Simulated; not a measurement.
# Single-point calculation, with input and output: FeCo$_{3}$

The run: single-point calculation of FeCo$_{3}$ (P4/mmm, 4 atoms in the cell). Method and program: DFT PBEsol, scalar-relativistic, plane waves, PAW, PAW set soft_1, spin-polarised.

The structure derives from a Materials Project entry. Figures and captions count atoms from 1; the log counts them from 0 in places.

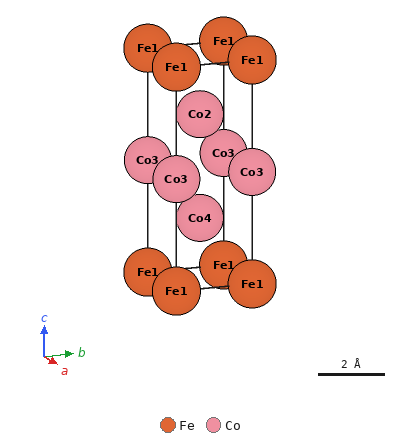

Figure 1. The input geometry (spheres-only view of the cell of the calculation, seen slightly off an axis; atoms are numbered from 1 in the order of the input). An atom can appear more than once, as a periodic image.

### Input file
```yaml
crystal:
  lattice:
    - [2.4586669403, 0.0, 0.0]
    - [0.0, 2.4586669403, 0.0]
    - [0.0, 0.0, 7.0238441314]
  atoms:
    - { symbol: Fe, position: [0.0, 0.0, 0.0], spin: 2.66 }
    - { symbol: Co, position: [0.5, 0.5, 0.7315224674], spin: 1.81 }
    - { symbol: Co, position: [0.0, 0.0, 0.5], spin: 1.88 }
    - { symbol: Co, position: [0.5, 0.5, 0.2684775326], spin: 1.81 }
basis:
  ecutwfc: 520.0
kpoints:
  mp_grid: { grid: [16, 16, 6] }
hamiltonian:
  xc: pbesol
  pseudopotentials: { kind: paw, paw: { folder: soft_1 } }
scf:
  occupations: { method: gaussian, width: 0.15 }
output:
  forces: true
  stress: true
  eigenvalues: true
  populations: true
  write_density: true
  write_potential: true
  elf: true
  volumetric_format: npy
magnetization:
  spin_polarized: true
```

Launch command:
```bash
dft run input.yaml --threads 4 --pin off --max-ram 8192MiB --backend cpu --events-out ev --progress --plain --runs-dir out
```

### The program's output
```
Warning: [file] the record states the generating functional pbe (its physics header spells it `PBE`), which answers neither for hamiltonian.xc's functional nor for the pbesol family's — results may be inconsistent (PPs are generated against a specific XC)
Warning: [file] the record states the generating functional pbe (its physics header spells it `PBE`), which answers neither for hamiltonian.xc's functional nor for the pbesol family's — results may be inconsistent (PPs are generated against a specific XC)
Engine: dft, aarch64-unknown-linux-gnu
Pseudopotentials: kind: paw
Pseudopotential: Fe, paw, valence charge 16, recommended cutoff 420 eV (normal), [file]
Pseudopotential: Co, paw, valence charge 17, recommended cutoff 420 eV (normal), [file]
Functional definition: PBEsol
  exchange = pbesol_x
  correlation = pbesol_c
Crystal: 4 atoms, lattice volume = 42.459 Å³
Basis set: ecut = 520 eV, 1167 PW (Γ), exchange–correlation on 40×40×108 points (8 copies of the dense FFT grid, shifted against one another)
Bands: 46, of which v1, the nominal top of the filled ones, is band 34 counted from 1 (33 counted from 0)
Symmetry: 16 space group operations
Space group: P4/mmm (ITA 123), of the structure as read, at distance tolerance 3.5e-5 Å
Magnetic group: BNS 123.339 (UNI 999), of the structure as read, at distance tolerance 3.5e-5 Å
k-points: 180 of 1536
Non-local potential: Fe, projectors of the file, l = 0: 3, l = 1: 2, l = 2: 3, l = 3: 1
Non-local potential: Co, projectors of the file, l = 0: 3, l = 1: 2, l = 2: 3, l = 3: 1
PAW form: soft (Blöchl's): semilocal exchange-correlation on the pseudo side does not see the compensation charge
PAW frozen core: Fe, regenerated for the run's functional, and the local potential with it (the file was generated under x = pbe(κ = 0.804, μ = 0.2195149727645171), c = pbe(β = 0.06672455060314922))
PAW frozen core: Co, regenerated for the run's functional, and the local potential with it (the file was generated under x = pbe(κ = 0.804, μ = 0.2195149727645171), c = pbe(β = 0.06672455060314922))
PAW one-centre angular grid: Fe, 590 points (default); XC on 64 Gauss nodes
PAW one-centre angular grid: Co, 590 points (default); XC on 64 Gauss nodes
Initial density: superposition of atomic densities (chi_scale 0.1, normalization cell)
Starting moments: Σ|m| = 8.16 μB on 4 of 4 sites
Initial wavefunctions: pseudopotential atomic-orbital guess
Functional: x = pbesol(κ = 0.804, μ = 0.12345679012345678), c = pbesol(β = 0.046)
SCF iter   1: F=—  HF=-19726.964311 eV  |F-HF|=—  |Δ(HF+E_count)|=         —  Δρ=7.57e-2 (↑6.61e-2 ↓7.57e-2)  dr2=5.37e0  dr2_m=1.37e-1  M=7.082 μB ∫|m|=7.254 μB  β_m=0.30  ethr=3.10e-3  ⟨swp⟩=5.4  Hψ=53876  notcnv=0  defer=247
Mixer restart at iter 1: flushing history
preconditioner: auto → Kerker (q_TF=auto, 2.944 Å⁻¹)  [metal: Δε(μ)=0.001 eV  Ē_g=9.147 eV  σ=0.150 eV  W_gap=0.00  n_scr=18 (ndim 8)  ℏωp=33.7 eV  f_vac=0.000  D(μ)=5.28/eV (n_scr^D=74)]
spin=Collinear: Kerker preconditioning applied to the charge; magnetization (m = ρ↑ − ρ↓) channel mixes plain (no charge-response kernel on spin).
SCF iter   2: F=—  HF=-19724.763664 eV  |F-HF|=—  |Δ(HF+E_count)|=    2.20e0  Δρ=3.78e-2 (↑2.27e-2 ↓3.78e-2)  dr2=5.17e-1  dr2_m=2.60e-1  M=7.545 μB ∫|m|=7.786 μB  β_m=0.32  ethr=3.10e-3  ⟨swp⟩=2.9  Hψ=29421  notcnv=0  defer=1624
SCF iter   3: F=—  HF=-19725.732037 eV  |F-HF|=—  |Δ(HF+E_count)|=   9.68e-1  Δρ=2.64e-2 (↑2.64e-2 ↓2.25e-2)  dr2=2.94e-1  dr2_m=1.58e-1  M=7.525 μB ∫|m|=7.821 μB  β_m=0.66  ethr=7.72e-4  ⟨swp⟩=2.0  Hψ=19720  notcnv=0  defer=1624
SCF iter   4: F=—  HF=-19727.516389 eV  |F-HF|=—  |Δ(HF+E_count)|=    1.78e0  Δρ=2.17e-2 (↑2.17e-2 ↓1.80e-2)  dr2=5.53e-1  dr2_m=1.62e-2  M=7.359 μB ∫|m|=7.767 μB  β_m=0.83  ethr=4.39e-4  ⟨swp⟩=2.5  Hψ=26892  notcnv=0  defer=1628
SCF iter   5: F=—  HF=-19727.680773 eV  |F-HF|=—  |Δ(HF+E_count)|=   1.64e-1  Δρ=2.00e-2 (↑2.00e-2 ↓9.18e-3)  dr2=2.00e-1  dr2_m=2.14e-2  M=7.350 μB ∫|m|=7.789 μB  β_m=0.63  ethr=4.39e-4  ⟨swp⟩=2.1  Hψ=26624  notcnv=0  defer=1644
SCF iter   6: F=—  HF=-19727.657429 eV  |F-HF|=—  |Δ(HF+E_count)|=   2.33e-2  Δρ=6.12e-3 (↑6.12e-3 ↓2.55e-3)  dr2=1.73e-2  dr2_m=5.98e-3  M=7.300 μB ∫|m|=7.741 μB  β_m=0.82  ethr=2.99e-4  ⟨swp⟩=2.1  Hψ=27945  notcnv=0  defer=1646
SCF iter   7: F=—  HF=-19727.663755 eV  |F-HF|=—  |Δ(HF+E_count)|=   6.33e-3  Δρ=4.88e-3 (↑3.04e-3 ↓4.88e-3)  dr2=1.58e-2  dr2_m=1.18e-3  M=7.298 μB ∫|m|=7.751 μB  β_m=0.63  ethr=2.58e-5  ⟨swp⟩=2.0  Hψ=25438  notcnv=0  defer=1649
SCF iter   8: F=—  HF=-19727.661362 eV  |F-HF|=—  |Δ(HF+E_count)|=   2.39e-3  Δρ=1.42e-3 (↑9.49e-4 ↓1.42e-3)  dr2=1.98e-3  dr2_m=1.96e-4  M=7.304 μB ∫|m|=7.756 μB  β_m=0.81  ethr=2.35e-5  ⟨swp⟩=2.0  Hψ=24077  notcnv=0  defer=1647
SCF iter   9: F=—  HF=-19727.661630 eV  |F-HF|=—  |Δ(HF+E_count)|=   2.68e-4  Δρ=1.42e-3 (↑9.12e-4 ↓1.42e-3)  dr2=1.24e-3  dr2_m=4.45e-5  M=7.297 μB ∫|m|=7.752 μB  β_m=0.91  ethr=2.95e-6  ⟨swp⟩=1.8  Hψ=20131  notcnv=0  defer=1647
SCF iter  10: F=—  HF=-19727.662016 eV  |F-HF|=—  |Δ(HF+E_count)|=   3.86e-4  Δρ=2.93e-4 (↑2.27e-4 ↓2.93e-4)  dr2=6.25e-5  dr2_m=4.94e-6  M=7.292 μB ∫|m|=7.747 μB  β_m=0.95  ethr=1.85e-6  ⟨swp⟩=2.0  Hψ=22700  notcnv=0  defer=1647
SCF iter  11: F=—  HF=-19727.662029 eV  |F-HF|=—  |Δ(HF+E_count)|=   1.34e-5  Δρ=1.89e-4 (↑1.54e-4 ↓1.89e-4)  dr2=4.81e-5  dr2_m=5.42e-7  M=7.293 μB ∫|m|=7.749 μB  β_m=0.79  ethr=9.33e-8  ⟨swp⟩=2.0  Hψ=22992  notcnv=0  defer=1647
SCF iter  12: F=—  HF=-19727.662023 eV  |F-HF|=—  |Δ(HF+E_count)|=   5.94e-6  Δρ=4.16e-5 (↑4.14e-5 ↓4.16e-5)  dr2=2.48e-6  dr2_m=9.96e-8  M=7.293 μB ∫|m|=7.749 μB  β_m=0.83  ethr=7.17e-8  ⟨swp⟩=2.2  Hψ=21356  notcnv=0  defer=1647
SCF iter  13: F=—  HF=-19727.662023 eV  |F-HF|=—  |Δ(HF+E_count)|=   2.40e-7  Δρ=1.35e-5 (↑1.35e-5 ↓1.23e-5)  dr2=2.76e-7  dr2_m=1.65e-8  M=7.293 μB ∫|m|=7.749 μB  β_m=0.81  ethr=3.70e-9  ⟨swp⟩=2.4  Hψ=24983  notcnv=0  defer=1647
SCF iter  14: F=—  HF=-19727.662023 eV  |F-HF|=—  |Δ(HF+E_count)|=   8.58e-9  Δρ=1.98e-5 (↑5.09e-6 ↓1.98e-5)  dr2=2.06e-7  dr2_m=2.49e-8  M=7.293 μB ∫|m|=7.749 μB  β_m=0.91  ethr=4.12e-10  ⟨swp⟩=2.3  Hψ=24537  notcnv=0  defer=1647
SCF iter  15: F=—  HF=-19727.662023 eV  |F-HF|=—  |Δ(HF+E_count)|=   1.14e-9  Δρ=2.35e-6 (↑2.35e-6 ↓1.76e-6)  dr2=5.99e-9  dr2_m=3.75e-10  M=7.293 μB ∫|m|=7.749 μB  β_m=0.82  ethr=3.07e-10  ⟨swp⟩=1.8  Hψ=19419  notcnv=0  defer=1647
SCF iter  16: F=—  HF=-19727.662023 eV  |F-HF|=—  |Δ(HF+E_count)|=   3.92e-9  Δρ=1.22e-5 (↑4.77e-6 ↓1.22e-5)  dr2=1.23e-7  dr2_m=8.03e-9  M=7.293 μB ∫|m|=7.749 μB  β_m=0.82  ethr=8.94e-12  ⟨swp⟩=2.0  Hψ=27672  notcnv=0  defer=1647
SCF iter  17: F=-19727.662023 eV  HF=-19727.662023 eV  |F-HF|=1.62e-8  |Δ(HF+E_count)|=   4.76e-9  Δρ=3.61e-6 (↑1.62e-6 ↓3.61e-6)  dr2=1.68e-8  dr2_m=5.21e-10  M=7.293 μB ∫|m|=7.749 μB  ethr=8.94e-12  ⟨swp⟩=10.2  Hψ=102878  notcnv=0
SCF 1 converged in 17 iterations: F = -19727.662023 eV  dr2 = 1.68e-8
  greatest PAW one-centre occupation: 1.001 electrons in one spin orbital (limit 2), on the Co atom at site 2 (counted from 0), in its partial waves of l = 1
```

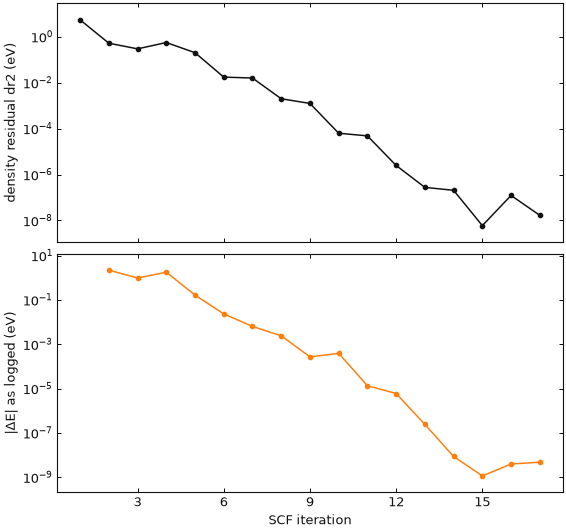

Figure 2. Convergence of the self-consistent field: density residual dr2 and size of the energy change against the SCF iteration. The residual comes down, with one marked jump up, by a factor of about 20, at step 16.

```
SCF converged after 17 iterations
Magnetization: 7.2929 μB (37.1464 up, 29.8536 down)
Absolute magnetization: 7.7548 μB (∫|ρ↑−ρ↓|, with the PAW one-centre terms)
Spin contamination: 0.1029 ħ² per cell (⟨S²⟩ above its minimum at these occupations)
Per-site moments (μB) at R_I (Å): [(2.538835026221191, 1.0142001128737501), (1.6528074950200304, 0.981973171060258), (1.637339202792644, 0.981973171060258), (1.6528074950200298, 0.981973171060258)]
Free energy (F): -19727.662023 eV
Harris-Foulkes:  -19727.662023 eV  (|F-HF|=1.62e-8)
Internal energy: -19727.616268 eV  (E = F + TS)
E sigma→0 (E₀):  -19727.639145 eV
Entropy (-TS):   -0.045755 eV (-11.439 meV/atom)
Fermi energy:    19.312730 eV
--- Per-component energies (eV) ---
  E_band       = -902.726111
  E_kinetic    = 1209.079838
  E_local      = -10100.385814  (includes V_loc(G=0)·N_el)
  E_nonlocal   = 1599.795684
  E_hartree    = 4434.825003
  E_xc         = -386.988331
  E_vxc        = -499.751839  (∫ρ·V_xc dr)
  E_paw        = -5965.491145  (= ΣΔE_a)
  E_vpaw       = -1981.117161  (= ΣTr[D̂ρ^β])
  E_aug_tail   = -0.001081  (compensation charges beyond the density's cutoff)
  E_ewald      = -10519.194884
  E_core_change = 0.744461  (= ΣΔE_core)
  E_smearing   = -0.045755  (= −TS)
  E_closure    = 0.000000  (closes the sum)
  Σ components = -19727.662023   (vs F -19727.662023, Δ=0.00e0)
--- Forces (eV/Å), atoms counted from 1 ---
  atom   1  Fe     0.00000000     0.00000000     0.00000000
  atom   2  Co     0.00000000     0.00000000     0.94371544
  atom   3  Co     0.00000000     0.00000000     0.00000000
  atom   4  Co     0.00000000     0.00000000    -0.94371544
  max |Σ_I F_I| component: 3.94e-31 eV/Å
--- Stress (GPa, compression-positive) ---
        2.051408       0.000000       0.000000
        0.000000       2.051408       0.000000
        0.000000       0.000000       2.181471
  P = ⅓ Tr σ = 2.0948 GPa (20.948 kbar)
--- Band table (eV; the first three rows and the last of 360) ---
  k-point 0 ↑: bands = ["-76.5648", "-76.4476", "-76.4301", "-68.7229", "-40.0900", "-39.8713", "-39.8713", "-39.8414", "-39.7507", "-39.7507", "-39.7427", "-39.7075", "-39.7075", "-34.9397", "-34.7179", "-34.7179", "9.9977", "12.8818", "12.8857", "13.7786", "14.3910", "15.4931", "15.5516", "16.5528", "16.5528", "16.6173", "16.9971", "17.0255", "17.6016", "17.6016", "17.6708", "17.7343", "17.7343", "17.8089", "18.1509", "18.3506", "18.6585", "19.0112", "19.0112", "21.7863", "28.8862", "34.4478", "34.4478", "38.7406", "39.0468", "39.0468"]
  k-point 1 ↑: bands = ["-76.5648", "-76.4476", "-76.4301", "-68.7229", "-40.0899", "-39.8713", "-39.8713", "-39.8417", "-39.7507", "-39.7507", "-39.7424", "-39.7075", "-39.7075", "-34.9397", "-34.7179", "-34.7179", "10.0849", "12.1844", "13.4366", "13.8226", "14.4111", "15.2853", "15.7743", "16.5746", "16.5746", "16.5821", "17.0296", "17.2317", "17.3921", "17.3921", "17.6759", "17.8034", "17.9738", "17.9738", "18.1195", "18.3905", "18.6449", "18.9570", "18.9570", "21.3300", "29.4733", "34.5913", "34.5913", "37.0641", "37.8173", "37.8173"]
  k-point 2 ↑: bands = ["-76.5648", "-76.4477", "-76.4301", "-68.7229", "-40.0898", "-39.8713", "-39.8713", "-39.8424", "-39.7508", "-39.7508", "-39.7419", "-39.7074", "-39.7074", "-34.9397", "-34.7179", "-34.7179", "10.3311", "11.5191", "13.6697", "13.9579", "14.4593", "15.1009", "16.0058", "16.4867", "16.6292", "16.6292", "17.1475", "17.1868", "17.1868", "17.5496", "17.6871", "18.0367", "18.0714", "18.2727", "18.2727", "18.4668", "18.6055", "18.8039", "18.8039", "20.3093", "30.8841", "35.0020", "35.0020", "35.0588", "36.7337", "36.7337"]
  k-point 179 ↓: bands = ["-74.5037", "-74.3929", "-74.3928", "-65.7035", "-38.1573", "-38.1573", "-37.9819", "-37.9711", "-37.9711", "-37.8938", "-37.8938", "-37.8523", "-37.8483", "-32.1320", "-32.1320", "-31.9458", "15.0809", "15.3006", "15.6983", "15.8550", "15.8550", "16.1134", "16.4932", "16.4932", "19.0042", "19.0042", "19.0535", "19.0535", "20.1313", "20.2207", "20.2297", "20.6858", "20.7624", "20.7642", "20.9106", "21.9665", "24.3652", "24.3652", "24.9313", "24.9313", "30.3206", "30.3611", "30.5939", "30.6189", "31.5838", "31.5838"]
--- Löwdin populations: 4 sites ---
  site symbol       q [e]    m [muB]
     0     Fe     15.7615     2.6057
     1     Co     16.7689     1.6469
     2     Co     16.7916     1.6303
     3     Co     16.7689     1.6469
  spilling = 0.013570 (of n_electrons = 67.000000)
```

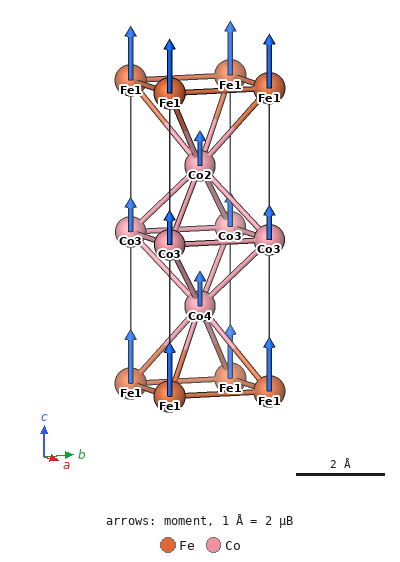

Figure 3. Magnetic moments of the sites as blue arrows (ball-and-stick view of the cell of the calculation, seen slightly off an axis; atoms are numbered from 1 in the order of the input); small moments hardly show. The run is collinear, so the axis drawn is arbitrary. Site moments: Fe1 (2.54 μB); Co2, Co4 (1.65 μB); Co3 (1.64 μB). They are counted near the atoms and needn't add up to the moment of the cell.

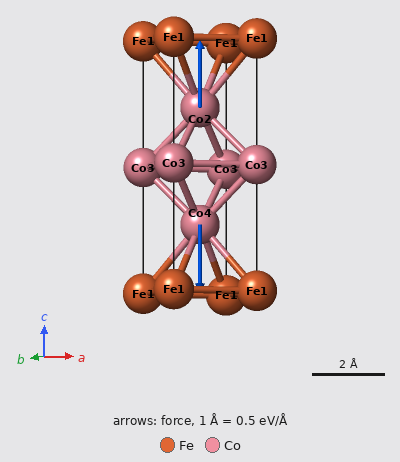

Figure 4. Forces on the atoms as blue arrows (ball-and-stick view of the cell of the calculation, seen at an oblique angle; atoms are numbered from 1 in the order of the input). The largest act on Co2, Co4 (0.94 eV/Å). The geometry is not a stationary point of this energy.

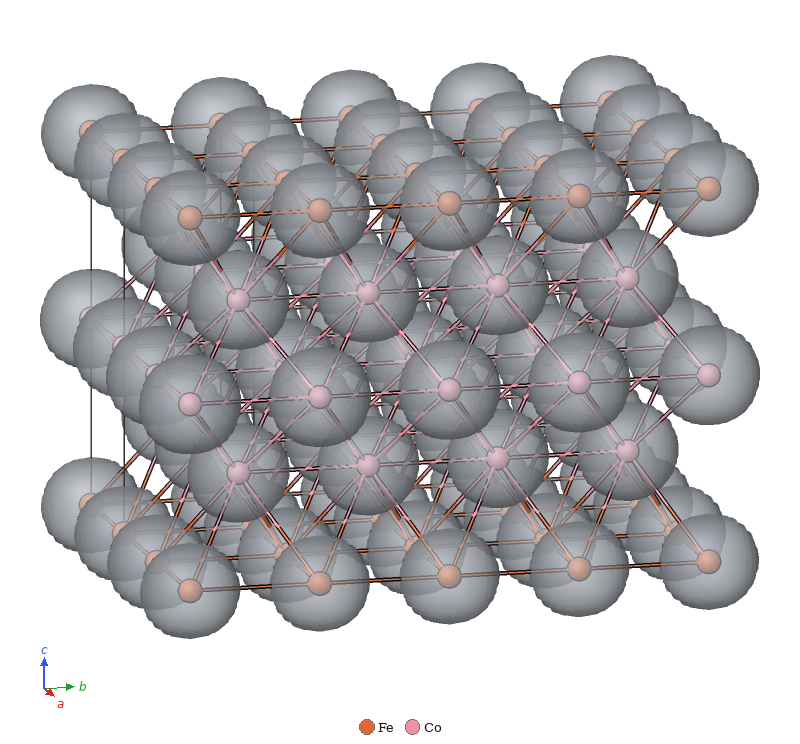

Figure 5. Isosurface of the valence pseudo-density at 0.6 e/Å³ (grey), seen slightly off an axis. Sticks mark near contacts. The outline is the cell set on symmetry axes. At this value the density breaks into separate islands; it holds about 85 % of the electrons treated as valence (semicore included). It is pinched off along the Co–Co (2.38 Å), Fe–Fe (2.46 Å), Fe–Co (2.56 Å) and Co–Co (2.46 Å) contacts. On the grid the lowest density along these lines, outside the cores, is 0.41 e/Å³ (Co–Co, 2.38 Å), 0.35 e/Å³ (Fe–Fe, 2.46 Å), 0.31 e/Å³ (Fe–Co, 2.56 Å) and 0.38 e/Å³ (Co–Co, 2.46 Å). The fields are those of the smooth PAW valence density.

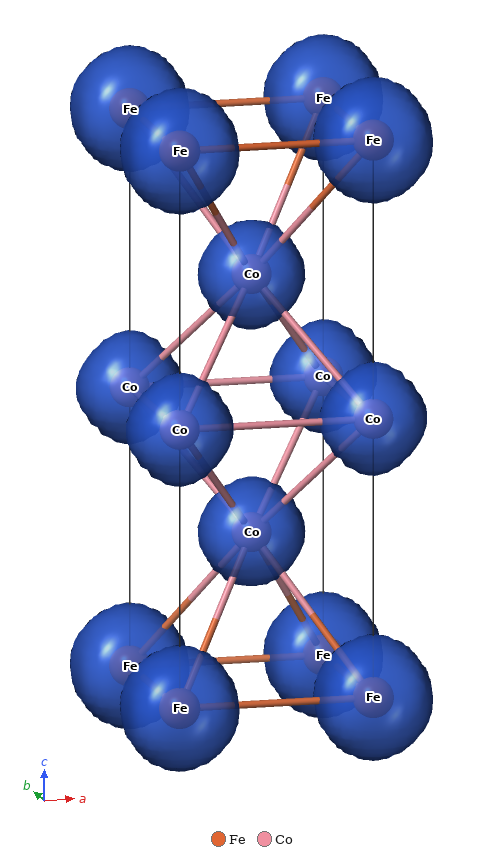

Figure 6. Isosurfaces of the spin density at +0.3 (blue) and −0.3 e/Å³ (red), seen slightly off an axis. Sticks mark near contacts. The outline is the cell set on symmetry axes. The cell of the calculation (4 atoms) carries 7.3 μB net. Only one sign reaches the isovalue.

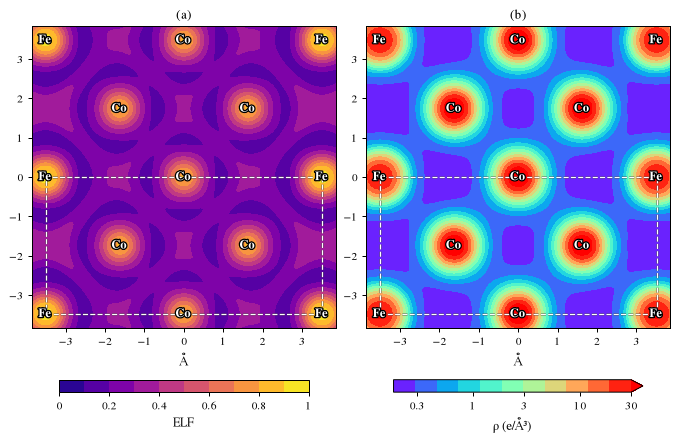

Figure 7. (a) electron localisation function; (b) valence electron density on the (110) plane of the conventional cell. Co–Co (2.38 Å): the density is about 0.41 e/Å³ at the midpoint; the ELF is about 0.25 at the midpoint; no localised pair between them. Fe–Co (2.56 Å): the density is about 0.31 e/Å³ at the midpoint; the ELF is about 0.25 at the midpoint; no localised pair between them. Away from the nuclei the density in this plane falls to 0.18 e/Å³ at its lowest. The strong features right at Fe and Co lie inside the PAW spheres (semicore, d or f shells) and say nothing about bonding.

### Results in brief

```csv
quantity,value
outcome,converged
space group (tolerance 0.01 Å),P4/mmm (123)
electrons treated,67
free energy,−19727.6620 eV
Fermi energy,19.313 eV
gap on the k-point mesh,none (metallic)
net moment of the cell,7.29 μB
integrated absolute moment,7.75 μB
pressure,2.09 GPa
largest force (length of the vector),0.944 eV/Å
hardware,"4 threads of Arm Neoverse V2, 24 GiB of memory available, shared host"
wall time,25 s (CPU time 97 s)
peak memory,0.96 GiB
```

### Notes

The electronic state found may not be the lowest one. The program warns: the PAW datasets were made with another functional.
